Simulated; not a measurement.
# Single-point calculation, with input and output: Ti6C (part 1 of 3)

The run: single-point calculation of Ti6C (slab, 7 atoms in the cell). Method and program: DFT LDA, scalar-relativistic, plane waves, PAW, PAW set soft_1, spin-polarised.

The structure derives from a Materials Project entry. Figures and captions count atoms from 1; the log counts them from 0 in places.

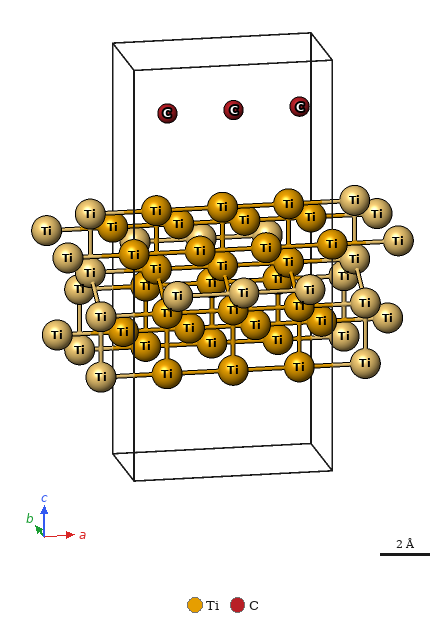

Fig. 1: The structure as given in the input (ball-and-stick view of the 3 × 1 repeat of the cell, with the vacuum cut short, seen slightly off an axis; neighbours outside the cell are drawn fainter). An atom can appear more than once, as a periodic image.

Key numbers:

- outcome: converged
- electrons treated: 76
- free energy: −14933.2353 eV
- work function, top face: 6.21 eV
- work function, bottom face: 3.67 eV
- Fermi energy: 1.896 eV
- gap on the k-point mesh: none (metallic)
- net moment of the cell: 1.96 μB
- integrated absolute moment: 2.00 μB
- work function (upper face): 6.21 eV
- largest force (length of the vector): 0.399 eV/Å
- hardware: 1 thread of Arm Neoverse V2, 24 GiB of memory available, shared host
- wall time: 4 min
- peak memory: 0.7 GiB

Remarks:

The electronic state found may not be the lowest one. Warnings of the run: the PAW datasets were made with another functional; the density in the vacuum is higher than it should be, so vacuum levels may be off; the exchange-correlation potential is rough where the density is thin.

Input file:
```yaml
crystal:
  lattice:
    - [2.7704590407, 0.0, 0.0]
    - [0.0, 4.4509686743, 0.0]
    - [0.0, 0.0, 23.3558060467]
  atoms:
    - { symbol: Ti, position: [0.5, 0.0, 0.1712636246] }
    - { symbol: Ti, position: [0.0, 0.5, 0.2262770966] }
    - { symbol: Ti, position: [0.5, 0.0, 0.2812905686] }
    - { symbol: Ti, position: [0.5, 0.5, 0.3369095316] }
    - { symbol: Ti, position: [0.0, 0.0, 0.391500002] }
    - { symbol: Ti, position: [0.5, 0.5, 0.4433932199] }
    - { symbol: C, position: [0.6666666667, 0.5, 0.6193665942], spin: 2.0 }
basis:
  ecutwfc: 420
kpoints:
  mp_grid: { grid: [10, 6, 1] }
hamiltonian:
  xc: lda
  pseudopotentials: { kind: paw, paw: { folder: soft_1 } }
scf:
  occupations: { method: gaussian, width: 0.1 }
output:
  forces: true
  eigenvalues: true
  populations: true
  write_density: true
  write_potential: true
  elf: true
  volumetric_format: npy
magnetization:
  spin_polarized: true
efield:
  axis: 3
  dipole_correction: true
  ramp_width: 0.04
```

Run as:
```bash
dft run input.yaml --threads 1 --pin off --max-ram 3072MiB --backend cpu --events-out ev --progress --plain --runs-dir out
```

Output:
```
Warning: [file] the record states the generating functional pbe (its physics header spells it `PBE`), which answers neither for hamiltonian.xc's functional nor for the lda family's — results may be inconsistent (PPs are generated against a specific XC)
Warning: [file] the record states the generating functional pbe (its physics header spells it `PBE`), which answers neither for hamiltonian.xc's functional nor for the lda family's — results may be inconsistent (PPs are generated against a specific XC)
Engine: dft, aarch64-unknown-linux-gnu
Pseudopotentials: kind: paw
Pseudopotential: Ti, paw, valence charge 12, recommended cutoff 420 eV (normal), [file]
Pseudopotential: C, paw, valence charge 4, recommended cutoff 420 eV (normal), [file]
Functional definition: SPW92
  exchange = slater_x
  correlation = pw_c
Crystal: 7 atoms, lattice volume = 288.006 Å³
Basis set: ecut = 420 eV, 5653 PW (Γ)
Bands: 47, of which v1, the nominal top of the filled ones, is band 38 counted from 1 (37 counted from 0)
Symmetry: 2 space group operations
k-points: 24 of 60 (time reversal used)
Non-local potential: Ti, projectors of the file, l = 0: 3, l = 1: 2, l = 2: 3, l = 3: 1
Non-local potential: C, projectors of the file, l = 0: 2, l = 1: 2, l = 2: 1
PAW form: soft (Blöchl's): semilocal exchange-correlation on the pseudo side does not see the compensation charge
PAW frozen core: Ti, regenerated for the run's functional, and the local potential with it (the file was generated under x = pbe(κ = 0.804, μ = 0.2195149727645171), c = pbe(β = 0.06672455060314922))
PAW frozen core: C, regenerated for the run's functional, and the local potential with it (the file was generated under x = pbe(κ = 0.804, μ = 0.2195149727645171), c = pbe(β = 0.06672455060314922))
PAW one-centre angular grid: Ti, 590 points (default); XC on 64 Gauss nodes
PAW one-centre angular grid: C, 110 points (default); XC on 64 Gauss nodes
Starting moments: Σ|m| = 2 μB on 1 of 7 sites
Initial wavefunctions: pseudopotential atomic-orbital guess
Functional: x = slater, c = lda
```
